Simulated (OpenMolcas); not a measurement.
## Run report: Cr⁴⁺, multiconfigurational calculation

System: Cr⁴⁺, among 4 point charges of −3 e at 2.1 Å, tetrahedron (Td), whose field is part of the energies.
Method: state-averaged CASSCF, active space 2 electrons in the shell 3d, basis ANO-RCC-VDZP, DKH2 scalar Hamiltonian, spin-orbit coupling by RASSI with atomic mean-field integrals (OpenMolcas).

Input:
```
&GATEWAY
Coord
1

Cr 0.0 0.0 0.0
Basis=ANO-RCC-VDZP
Group=NoSym
NoMove
AngMom=0.0 0.0 0.0
AMFI
XField
4 Angstrom 0
1.212436 1.212436 1.212436 -3.000000
1.212436 -1.212436 -1.212436 -3.000000
-1.212436 1.212436 -1.212436 -3.000000
-1.212436 -1.212436 1.212436 -3.000000
&SEWARD
&RASSCF
FileOrb=start.orb
Symmetry=1
Spin=3
nActEl=2 0 0
Inactive=9
Ras2=5
CIRoot=10 10 1
SDav=10
CIMx=300
Iter=120 100
PrWF=0.3
OrbListing=Nothing
MaxOrb=0
>>> COPY $Project.JobIph JOB001
&RASSCF
FileOrb=start.orb
Symmetry=1
Spin=1
nActEl=2 0 0
Inactive=9
Ras2=5
CIRoot=15 15 1
SDav=15
CIMx=300
Iter=120 100
PrWF=0.3
OrbListing=Nothing
MaxOrb=0
>>> COPY $Project.JobIph JOB002
&RASSI
NrOfJobIphs=2 10 15
1 2 3 4 5 6 7 8 9 10
1 2 3 4 5 6 7 8 9 10 11 12 13 14 15
IphNames
JOB001
JOB002
EJob
SpinOrbit
DIPRint=1.0
SOCoupling=1000.0
Subsets=2
Property=9
'ANGMOM' 1 'ANGMOM' 2 'ANGMOM' 3 'MLTPL  1' 1 'MLTPL  1' 2 'MLTPL  1' 3
'AMFI' 1 'AMFI' 2 'AMFI' 3
SOProperty=3
'ANGMOM' 1 'ANGMOM' 2 'ANGMOM' 3
```

The file start.orb holds starting orbitals from an earlier step. A driver script formed the levels outside the program, from RASSI's spin-orbit matrix and the active-space energies, averaged over the components of each term or state.

Launched with:
```bash
OMP_NUM_THREADS=1 MOLCAS_MEM=1689 MOLCAS_PROJECT=a pymolcas a.inp > a.log  # once for each step of the input, in one work folder
```

Output (extracts):
```
--- SEWARD ---
Basis set label: CR.ANO-RCC...5S4P2D1F.

      Electronic valence basis set:
      ------------------
      Associated Effective Charge  24.000000 au
      Associated Actual Charge     24.000000 au
      Nuclear Model: Point charge

      Shell  nPrim  nBasis  Cartesian Spherical Contaminant
         s      21       5        X
         p      15       4        X
         d      10       2                 X
         f       6       1                 X
                  Relativistic Douglas-Kroll-Hess integrals:
                    - DKH order of Hamiltonian: 2
                    - DKH order of Properties : 0
                  Atomic mean-field integrals
--- RASSCF ---
Wave function specifications:
      -----------------------------

      Number of closed shell electrons          18
      Number of electrons in active shells       2
      Max number of holes in RAS1 space          0
      Max nr of electrons in RAS3 space          0
      Number of inactive orbitals                9
      Number of active orbitals                  5
      Number of secondary orbitals              20
      Spin quantum number                      1.0
      State symmetry                             1
Orbital specifications:
      -----------------------

      Symmetry species                           1
                                                 a
      Frozen orbitals                            0
      Inactive orbitals                          9
      Active orbitals                            5
      RAS1 orbitals                              0
      RAS2 orbitals                              5
      RAS3 orbitals                              0
      Secondary orbitals                        20
      Deleted orbitals                           0
      Number of basis functions                 34
      Number of CSFs                            10
      Number of root(s) required                10
      Iter CI   SX   CI       RASSCF       Energy    max ROT     max BLB   max BLB  Level Ln srch  Step   QN
          iter iter root      energy       change     param      element    value   shift minimum  type update
 Nr of preliminary CI iterations:   1
      Total energies have been shifted. Add                -1000.00 au
        1   1    8    0   -57.62110960    0.00E+00  -2.89E-01*   8  21 1 -5.94E-01*  0.00   0.00    SX    NO
        2   1    7    0   -58.05781791   -4.37E-01*  3.24E-02    7  20 1  1.76E-01*  0.07   0.00    SX    NO
        3   1    7    0   -58.06921473   -1.14E-02*  2.47E-02    8  21 1 -2.81E-02*  0.00   0.00    SX    NO
        4   1    7    0   -58.07022609   -1.01E-03*  1.50E-02    9  22 1  1.57E-02*  0.02   0.00    SX    NO
        5   1    6    0   -58.07045773   -2.32E-04* -6.95E-03    8  21 1 -7.26E-03*  0.01   0.64    QN   YES
        6   1    5    0   -58.07057004   -1.12E-04* -5.89E-04    7  20 1 -6.02E-04*  0.01   1.01    QN   YES
        7   1    5    0   -58.07057057   -5.25E-07*  2.12E-04    9  22 1  2.71E-04*  0.01   0.68    QN   YES
        8   1    4    0   -58.07057072   -1.49E-07* -6.30E-06    9  10 1  2.44E-05   0.01   1.01    QN   YES
        9   1    3    0   -58.07057072   -6.28E-10   2.79E-06    7  11 1  7.47E-06   0.01   1.42    QN   YES
      Convergence after  9 iterations
       10   1    3    0   -58.07057072   -6.64E-11   2.79E-06    6  16 1 -5.64E-08   0.01   1.42    QN   YES
      Natural orbitals and occupation numbers for root  1
      sym 1:   0.000000   0.000000   1.000000   0.000000   1.000000
      Natural orbitals and occupation numbers for root  2
      sym 1:  -0.000000   0.076189   0.923811   0.923811   0.076189
      Natural orbitals and occupation numbers for root  3
      sym 1:   0.744077   0.255923   0.255923   0.000000   0.744077
::    RASSCF root number  1 Total energy:  -1058.10486046
::    RASSCF root number  2 Total energy:  -1058.09801189
::    RASSCF root number  3 Total energy:  -1058.09801189
::    RASSCF root number  4 Total energy:  -1058.09801189
::    RASSCF root number  5 Total energy:  -1058.09258054
::    RASSCF root number  6 Total energy:  -1058.09258054
::    RASSCF root number  7 Total energy:  -1058.09258054
::    RASSCF root number  8 Total energy:  -1058.00968981
::    RASSCF root number  9 Total energy:  -1058.00968981
::    RASSCF root number 10 Total energy:  -1058.00968981
--- RASSCF ---
Wave function specifications:
      -----------------------------

      Number of closed shell electrons          18
      Number of electrons in active shells       2
      Max number of holes in RAS1 space          0
      Max nr of electrons in RAS3 space          0
      Number of inactive orbitals                9
      Number of active orbitals                  5
      Number of secondary orbitals              20
      Spin quantum number                      0.0
      State symmetry                             1
Orbital specifications:
      -----------------------

      Symmetry species                           1
                                                 a
      Frozen orbitals                            0
      Inactive orbitals                          9
      Active orbitals                            5
      RAS1 orbitals                              0
      RAS2 orbitals                              5
      RAS3 orbitals                              0
      Secondary orbitals                        20
      Deleted orbitals                           0
      Number of basis functions                 34
      Number of CSFs                            15
      Number of root(s) required                15
      Iter CI   SX   CI       RASSCF       Energy    max ROT     max BLB   max BLB  Level Ln srch  Step   QN
          iter iter root      energy       change     param      element    value   shift minimum  type update
 Nr of preliminary CI iterations:   1
      Total energies have been shifted. Add                -1000.00 au
        1   1    6    0   -57.98573801    0.00E+00   1.72E-02   12  25 1 -8.13E-03*  0.01   0.00    SX    NO
        2   1    6    0   -57.98629381   -5.56E-04*  4.99E-03    7  20 1 -9.13E-03*  0.00   0.00    SX    NO
        3   1    6    0   -57.98635732   -6.35E-05* -3.43E-03    7  20 1  3.79E-03*  0.01   0.00    SX    NO
        4   1    6    0   -57.98637312   -1.58E-05*  2.18E-03    7  20 1 -1.85E-03*  0.00   0.00    SX    NO
        5   1    6    0   -57.98637756   -4.44E-06*  8.55E-04    7  20 1  9.27E-04*  0.00   0.64    QN   YES
        6   1    5    0   -57.98637959   -2.03E-06* -2.66E-05    7  20 1  3.26E-05   0.00   1.00    QN   YES
        7   1    4    0   -57.98637959   -1.51E-09   8.10E-06    7  20 1 -1.25E-05   0.00   0.71    QN   YES
      Convergence after  7 iterations
        8   1    4    0   -57.98637959   -2.95E-10   8.10E-06    7  11 1 -4.05E-07   0.00   0.71    QN   YES
      Natural orbitals and occupation numbers for root  1
      sym 1:   0.726398   0.004180   0.726398   0.237887   0.305137
      Natural orbitals and occupation numbers for root  2
      sym 1:   0.059666   0.360623   0.726398   0.126916   0.726398
      Natural orbitals and occupation numbers for root  3
      sym 1:   0.618126   0.611077   0.000149   0.390108   0.380541
::    RASSCF root number  1 Total energy:  -1058.02775284
::    RASSCF root number  2 Total energy:  -1058.02775284
::    RASSCF root number  3 Total energy:  -1058.02258700
::    RASSCF root number  4 Total energy:  -1058.02258700
::    RASSCF root number  5 Total energy:  -1058.02258700
::    RASSCF root number  6 Total energy:  -1057.98735498
::    RASSCF root number  7 Total energy:  -1057.98556362
::    RASSCF root number  8 Total energy:  -1057.98556362
::    RASSCF root number  9 Total energy:  -1057.98556362
::    RASSCF root number 10 Total energy:  -1057.98332789
::    RASSCF root number 11 Total energy:  -1057.98332789
::    RASSCF root number 12 Total energy:  -1057.98092370
::    RASSCF root number 13 Total energy:  -1057.98092370
::    RASSCF root number 14 Total energy:  -1057.98092370
::    RASSCF root number 15 Total energy:  -1057.81895439
--- RASSI ---
SPIN-FREE ENERGIES:
  (Shifted by EMIN (a.u.) =      -1058.1048604586)

 SF State       Relative EMIN(au)   Rel lowest level(eV)    D:o, cm**(-1)      L_eff

     1             0.0000000000        0.0000000000              0.0000         3.0
     2             0.0068485661        0.1863589772           1503.0865         3.0
     3             0.0068485661        0.1863589772           1503.0865         3.0
     4             0.0068485661        0.1863589772           1503.0865         3.0
     5             0.0122799179        0.3341535881           2695.1304         3.0
     6             0.0122799179        0.3341535881           2695.1304         3.0
     7             0.0122799179        0.3341535881           2695.1304         3.0
    11             0.0771076227        2.0982053032          16923.1671         2.1
    12             0.0771076227        2.0982053032          16923.1671         2.1
    13             0.0822734551        2.2387747633          18056.9362         2.0
    14             0.0822734551        2.2387747633          18056.9362         2.0
    15             0.0822734551        2.2387747633          18056.9362         2.0
    10             0.0951706467        2.5897252272          20887.5426         1.0
     8             0.0951706467        2.5897252272          20887.5426         1.0
     9             0.0951706467        2.5897252272          20887.5426         1.0
    16             0.1175054789        3.1974869737          25789.4717         4.0
    17             0.1192968381        3.2462323390          26182.6296         4.0
    18             0.1192968381        3.2462323390          26182.6296         4.0
    19             0.1192968381        3.2462323390          26182.6296         4.0
    20             0.1215325648        3.3070695618          26673.3149         4.0
    21             0.1215325648        3.3070695618          26673.3149         4.0
    22             0.1239367569        3.3724909622          27200.9740         4.0
    23             0.1239367569        3.3724909622          27200.9740         4.0
    24             0.1239367569        3.3724909622          27200.9740         4.0
    25             0.2859060645        7.7799003503          62749.1281         0.0
     Dipole printing threshold changed to   1.00000000E+00

++ Dipole transition strengths (spin-free states):
   -----------------------------------------------
     for osc. strength at least  1.00000000E+00

  ( Max oscillator strength is only    4.6370716326631146E-006 )
--
Eigenvalues of complex Hamiltonian:
   -----------------------------------
  (Shifted by EMIN (a.u.) =      -1058.1048604586)

 SO State       Relative EMIN(au)   Rel lowest level(eV)    D:o, cm**(-1)     J-value

     1            -0.0007197442        0.0000000000              0.0000         2.2
     2            -0.0007197442        0.0000000000              0.0000         2.2
     3            -0.0007197442        0.0000000000              0.0000         2.2
     4             0.0058744062        0.1794359752           1447.2487         1.8
     5             0.0058744062        0.1794359752           1447.2487         2.2
     6             0.0060784144        0.1849873197           1492.0234         2.4
     7             0.0066367598        0.2001806717           1614.5660         2.5
     8             0.0066367598        0.2001806717           1614.5660         2.5
     9             0.0066367598        0.2001806717           1614.5660         2.7
    10             0.0068896946        0.2070633789           1670.0788         2.4
    11             0.0068896946        0.2070633789           1670.0788         2.4
    12             0.0068896946        0.2070633789           1670.0788         2.8
    13             0.0115838756        0.3347985509           2700.3324         2.5
    14             0.0115838756        0.3347985509           2700.3324         2.6
    15             0.0115838756        0.3347985509           2700.3324         2.5
    16             0.0123810427        0.3564905731           2875.2904         3.2
    17             0.0123810427        0.3564905731           2875.2904         2.7
    18             0.0137556513        0.3938955780           3176.9821         1.9
    19             0.0137556513        0.3938955780           3176.9821         3.5
    20             0.0137556513        0.3938955780           3176.9821         3.5
    21             0.0145643455        0.4159012681           3354.4700         3.2
    22             0.0769514324        2.1135403877          17046.8529         1.3
    23             0.0769514324        2.1135403877          17046.8529         1.9
    24             0.0819811899        2.2504070626          18150.7570         1.1
    25             0.0819811899        2.2504070626          18150.7570         1.8
    26             0.0819811899        2.2504070626          18150.7570         1.8
    27             0.0935604880        2.5654958139          20692.1192         0.0
    28             0.0944020448        2.5883957423          20876.8196         1.0
    29             0.0944020448        2.5883957423          20876.8196         0.6
    30             0.0944020448        2.5883957423          20876.8196         0.6
    31             0.0961735104        2.6365997762          21265.6113         1.2
    32             0.0961735104        2.6365997762          21265.6113         1.9
    33             0.0962989287        2.6400125823          21293.1375         1.0
    34             0.0962989287        2.6400125823          21293.1375         1.8
    35             0.0962989287        2.6400125823          21293.1375         1.8
    36             0.1175287544        3.2177055690          25952.5456         3.2
    37             0.1193187298        3.2664132813          26345.3998         3.0
    38             0.1193187298        3.2664132813          26345.3998         3.6
    39             0.1193187298        3.2664132813          26345.3998         2.9
    40             0.1215589264        3.3273721369          26837.0662         3.5
    41             0.1215589264        3.3273721369          26837.0662         2.8
Weights of the five most important spin-orbit-free states for each spin-orbit state.

 SO State  Total energy (au)           Spin-free states, spin, and weights
 -------------------------------------------------------------------------------------------------------
    1        -0.000720       1 1.0  0.9073    4 1.0  0.0437    3 1.0  0.0347    2 1.0  0.0123    6 1.0  0.0007
    2        -0.000720       1 1.0  0.9073    2 1.0  0.0396    4 1.0  0.0322    3 1.0  0.0189    7 1.0  0.0007
    3        -0.000720       1 1.0  0.9073    2 1.0  0.0388    3 1.0  0.0371    4 1.0  0.0148    7 1.0  0.0008
    4         0.005874       3 1.0  0.3511    4 1.0  0.3335    2 1.0  0.1125    7 1.0  0.1097    6 1.0  0.0898
    5         0.005874       2 1.0  0.4189    4 1.0  0.1979    3 1.0  0.1803    5 1.0  0.1322    6 1.0  0.0448
    6         0.006078       2 1.0  0.3333    3 1.0  0.3333    4 1.0  0.3333    5 1.0  0.0000    6 1.0  0.0000
    7         0.006637       4 1.0  0.4030    3 1.0  0.3586    1 1.0  0.0894    2 1.0  0.0558    6 1.0  0.0438
    8         0.006637       2 1.0  0.3853    3 1.0  0.2559    4 1.0  0.1761    1 1.0  0.0894    5 1.0  0.0465
    9         0.006637       2 1.0  0.3762    4 1.0  0.2382    3 1.0  0.2029    1 1.0  0.0894    6 1.0  0.0463
   10         0.006890       4 1.0  0.4843    3 1.0  0.4054    2 1.0  0.0612    6 1.0  0.0230    5 1.0  0.0226
   11         0.006890       2 1.0  0.4392    3 1.0  0.2798    4 1.0  0.2321    5 1.0  0.0244    7 1.0  0.0228
   12         0.006890       2 1.0  0.4506    3 1.0  0.2658    4 1.0  0.2346    6 1.0  0.0242    7 1.0  0.0228
```

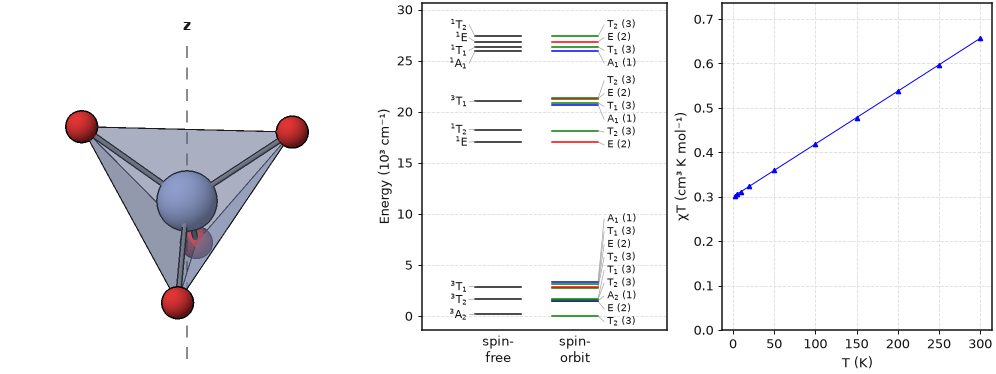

Cr⁴⁺ (3d²) among 4 point charges of −3 e at 2.1 Å, arranged as: tetrahedron (Td), with its levels and susceptibility. Labels give the representation in O, Td, D4 or D3 as the site allows (double group for half-integer spin) where it could be assigned and, in brackets, the degeneracy; spin-free states, where drawn, share the zero of the spin-orbit levels. Powder susceptibility by Van Vleck's formula. The ground level is T₂, 3-fold degenerate, 100 % from states of spin multiplicity 3. The next level lies at 1,450 cm⁻¹ (E). The lowest spin-free state is ³A₂, from the free-ion F term; of the same spin there follow at 1,500 cm⁻¹ (³T₂), 2,700 cm⁻¹ (³T₁) and 20,900 cm⁻¹ (³T₁) above it. A ligand-field fit to the spin-free states gives |10Dq| = 1,550 cm⁻¹, B = 1,270 and C = 4,760 cm⁻¹ (rms misfit 50 cm⁻¹). χT is 0.302 cm³ K mol⁻¹ at 2 K and 0.657 at 300 K, an effective moment of 2.29 μB.

Key numbers:

| quantity | value |
| --- | --- |
| outcome | converged |
| energy of the lowest spin-free term | −1058.10486 hartree |
| energy of the lowest spin-orbit level | −1058.10558 hartree |
| largest spread among components of a term | 0.0 cm⁻¹ |
| hardware | 1 thread of Arm Neoverse N1, 24 GiB of memory available, shared host |
| wall time | 7.9 s |

Notes:

Without dynamic correlation the splittings between terms come out too large, often by 20 to 50 %. Caveats: point charges lack covalency, field too small at true ligand charges.
